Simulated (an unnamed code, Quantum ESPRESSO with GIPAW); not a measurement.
# Assigning the 1H lines of CaSO4·2H2O

The values are calculated: DFT, PBEsol, plane-wave PAW (pslibrary 1.0.0 recipes), scalar-relativistic, GIPAW shieldings (Quantum ESPRESSO with GIPAW, a patched development version). To turn shieldings into shifts, lines fitted to measured solids are used. 1H: δ = (29.71 − σ) / 1.204, zero at TMS, fitted to 11 measured values, from Ca(BH4)2, Ca(OH)2, CsH2PO4, LiBH4, LiH, MgH2, NaH, NaOH and NH4H2PO4, with a scatter of 0.61 ppm r.m.s., with σ taken with the shape term of a sphere (7.7 ppm here). Kinds of site that fitted badly were split off after the misses were seen, so the scatter is that of the points kept. Spans are on the shift scale.

```
CELL_PARAMETERS angstrom
3.14344 -7.60655 0.00000
3.14344 7.60655 0.00000
-2.31800 0.00000 5.18539
ATOMIC_POSITIONS crystal
Ca 0.16836 0.83164 0.75000
Ca 0.83164 0.16836 0.25000
S 0.67077 0.32923 0.75000
S 0.32923 0.67077 0.25000
O 0.27638 0.13925 0.07992
O 0.86075 0.72362 0.42008
O 0.72362 0.86075 0.92008
O 0.13925 0.27638 0.57992
O 0.63900 0.18632 0.90825
O 0.81368 0.36100 0.59175
O 0.36100 0.81368 0.09175
O 0.18632 0.63900 0.40825
O 0.41323 0.18333 0.58228
O 0.81667 0.58677 0.91772
O 0.58677 0.81667 0.41772
O 0.18333 0.41323 0.08228
H 0.24735 0.23715 0.08759
H 0.76285 0.75265 0.41241
H 0.75265 0.76285 0.91241
H 0.23715 0.24735 0.58759
H 0.34247 0.16578 0.26073
H 0.83422 0.65753 0.23927
H 0.65753 0.83422 0.73927
H 0.16578 0.34247 0.76073
```

The cell is an entry of the Crystallography Open Database. The coordinates shown are those after relaxation (atoms relaxed).

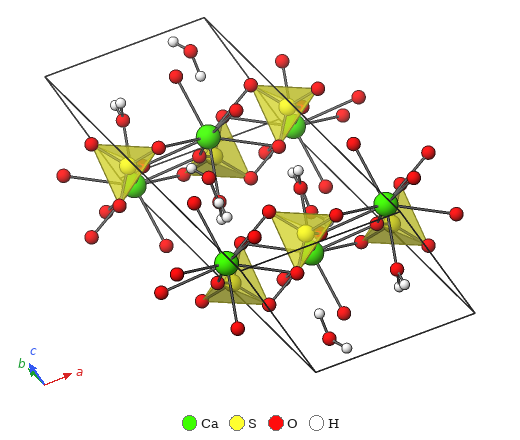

The structure (calcium green, sulfur yellow, oxygen red, hydrogen white). Some periodic images of atoms are drawn too.

The H sites:

```csv
site,atom no.,atoms in cell,site symmetry,surroundings,bonds (Å)
H(1),17,4,1,"bound to O, H bond to O at 1.86 Å",0.987
H(2),21,4,1,"bound to O, H bond to O at 1.78 Å",0.993
```

The lines to be assigned:

```csv
line,δ_iso (ppm),relative area,span (ppm),skew
A,4.96,1,22.90,0.86
B,3.94,1,21.61,0.90
```

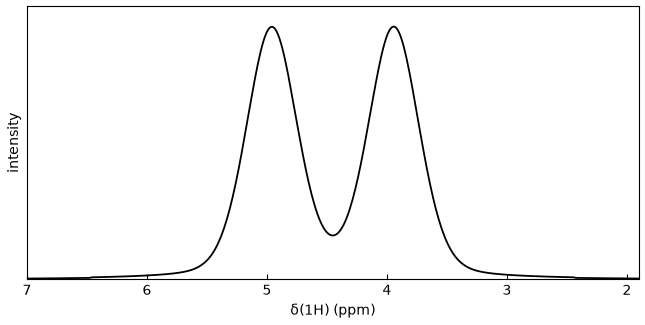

Simulated spectrum: 1H MAS at 40 kHz, 16.4 T (698.3 MHz), lines broadened by 0.5 ppm; rigid lattice, with dipolar and J couplings left out. Lines over 1.5 % of the strongest (ppm: area): 4.96: 1.00, 3.94: 1.00.

Q: Assign the lines to the sites.

The calculated assignment is A is H(2) (bound to O, H bond to O at 1.78 Å); B is H(1) (bound to O, H bond to O at 1.86 Å). The shorter the hydrogen bond, the less shielded the proton, as is usual.

Measured cost of this study's runs, whether or not they are used above (PBEsol, CaH4SO6, 24 atoms), on shared hosts:

| program | run | k-mesh | cutoff | hardware | wall time |
| --- | --- | --- | --- | --- | --- |
| unnamed code | SCF and fields at the nuclei | 3×3×4 | 420 eV | 4 threads of Arm Neoverse V1 | 6.1 s |

Each time is that of one step. Some steps read the files of earlier runs, which need not all be listed here.

[Banner, clock, file and message-heading lines were taken out of the pw.x and gipaw.x logs.]

[Logs are printed without paths, hosts, clocks, repeated set-up lines and the standing remarks that a program may print on its own settings, such as how far it seeks lower states.]

[Hosts, paths, dates, database ids (printed as entryN), source tags and the programs' standing remarks are cut or masked in the printed files.]

[This study's Quantum ESPRESSO runs used a patched development version (8.0dev).]
